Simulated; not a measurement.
# How the atoms of Se vibrate

Selenium (Se, space group P3₁21, No. 152); a = 4.037 Å and c = 5.122 Å. Drawn is one of the zone-centre modes. The arrows give direction and relative size of each atom's displacement. Modes computed with PBEsol by linear response (a plane-wave cutoff of 420 eV and 12 × 12 × 8 k-points), at the computed lattice constants.

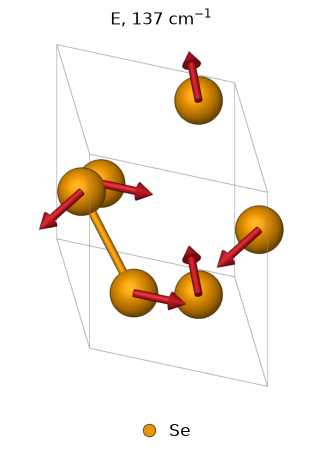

The E mode at 137 cm⁻¹ is twofold, so the motion can also point elsewhere. It absorbs infrared light.

Its chains are held together partly by dispersion forces, which PBEsol leaves out, so the cell and its soft modes are uncertain.

Cost of the run (DFPT phonons, PBEsol, Se, 3 atoms, k-mesh 12×12×8, cutoff 420 eV): 8.3 min of wall time on 4 threads of AMD EPYC (Zen 3), shared host.
